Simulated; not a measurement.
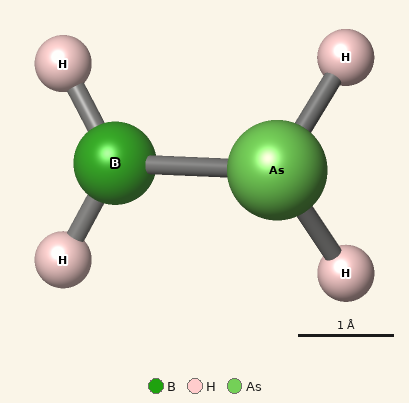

The structure as given in the input (ball-and-stick view, seen at a tilt). Bond lengths as drawn: As–B 1.98 Å, As–H 1.51 Å and B–H 1.19 Å.

Single-point calculation, with input and output: BAsH4

System: BAsH4.
Method: RKS B2PLYP (frozen core)/def2-TZVPP.

The geometry comes from this level: PBE0-D4/def2-TZVP.

Input file:
```yaml
crystal:
  periodic: [false, false, false]
  atoms:
    - {symbol: B, position_ang: [-0.665736, 1.843952, -0.462213]}
    - {symbol: H, position_ang: [-0.019349, 2.669428, 0.106885]}
    - {symbol: H, position_ang: [-1.642924, 1.384958, 0.045253]}
    - {symbol: As, position_ang: [-0.269965, 1.435349, -2.357973]}
    - {symbol: H, position_ang: [-0.549302, -0.050221, -2.384918]}
    - {symbol: H, position_ang: [1.239385, 1.359622, -2.315519]}
basis:
  gaussian: {orbitals: def2-TZVPP}
hamiltonian: {xc: {name: B2PLYP}}
```

Hardware: 8 threads of Arm Neoverse V2, 23 GiB of memory available, shared host.

Command:
```bash
dft run in.yaml --threads 8 --pin off --events-out ev --progress --plain --max-ram 19148MiB
```

Log:
```
Functional definition: B2PLYP
  name "B2PLYP"
  cite "Grimme, J. Chem. Phys. 124, 034108 (2006) doi:10.1063/1.2148954"
  cite "Becke, Phys. Rev. A 38, 3098 (1988) doi:10.1103/PhysRevA.38.3098"
  cite "Lee, Yang & Parr, Phys. Rev. B 37, 785 (1988) doi:10.1103/PhysRevB.37.785"
  parameter a = 0.53
  parameter c = 0.27
  exchange = (1 - a)*b88_x + a*exact_x
  correlation = (1 - c)*lyp_c + c*(mp2_os + mp2_ss)
808 factors; integrals over basis functions are off by at most 9.5e-4 eV
mean field evaluation 1: about -61566.7919 eV, gradient 1.6e1 eV
mean field evaluation 2: about -61566.8420 eV, gradient 1.6e1 eV
mean field evaluation 4: about -61567.6955 eV, gradient 1.6e0 eV
mean field evaluation 8: about -61567.7051 eV, gradient 1.8e-1 eV
mean field evaluation 16: about -61567.7053 eV, gradient 2.8e-5 eV
mean field -61567.70525122 eV, -2262.5714358927 hartree, gradient 7.8e-6 eV, S^2 0.000000; 0 other end points of the search recorded, 0 dependent functions left out
10 core orbitals not correlated: weight in the atoms' cores, before any rotation towards them, 1.000 or more for the frozen orbitals, at most 0.000 for the correlated occupied ones
reference -61567.70540148 eV, -2262.5714414147 hartree; 11, 11 occupied and 114, 114 virtual orbitals, 808 factors
second order -12.63470216 eV of doubles, -0.00000000 eV of singles
Total energy: -61571.11677106 eV, -2262.6968069346 hartree
```

Results in brief:

| quantity | value |
| --- | --- |
| outcome | converged |
| total energy | −61571.1168 eV |
| mean-field energy | −61567.7054 eV |
| SCF solution under orbital rotations | stable |
| wall time | 0.9 s (CPU time 5.6 s) |
| peak memory | 0.61 GiB |
